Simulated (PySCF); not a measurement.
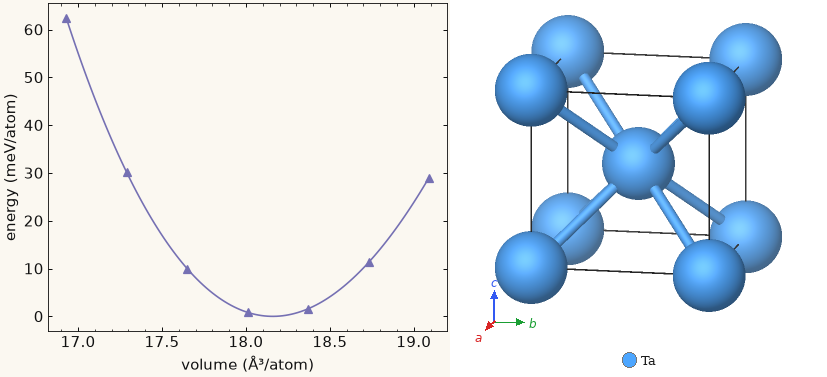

The picture above shows the energy against volume for Ta, space group Im-3m (No. 229). The conventional cell is drawn beside the plot.

Cell as given: a = 2.860 Å, b = 2.860 Å, c = 2.860 Å, α = 109.47°, β = 109.47°, γ = 109.47°; 1 atom.

How it was computed, with PySCF 2.14.0: periodic DFT in Gaussian orbitals, no spin polarisation; energies at scaled volumes of the given cell, shape and fractions fixed, counted from the fit's minimum, third-order Birch-Murnaghan fit. Level: PBE.

- k mesh: 4×4×4
- occupations: Fermi–Dirac
- smearing width: 0.05 eV
- potentials: DZVP MOLOPT SR/GTH PBE
- density cutoff: 88 Ha
- program settings: basis Ta DZVP-MOLOPT-SR-GTH-q13

This calculation gives: equilibrium volume 18.16 Å³/atom and bulk modulus 213 GPa.

Now the level changes from PBE to PBEsol. What happens?

The equilibrium volume falls from 18.16 to 17.73 Å³/atom (−2.4 %) and the bulk modulus rises from 213 to 226 GPa (+6.1 %).

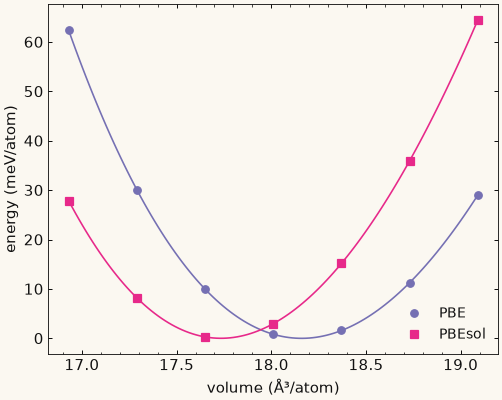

The two results together.

For both, limits of the calculation: coarse k mesh.

V0 and the bulk modulus come from third-order Birch–Murnaghan fits.

Time and hardware: of two timed runs behind this, the shorter needed 6.1 min of wall time and the longer 6.4 min, on 4 threads of Intel Xeon at 2.5 GHz (Skylake/Cascade Lake). The hosts were shared, so the times are rough.
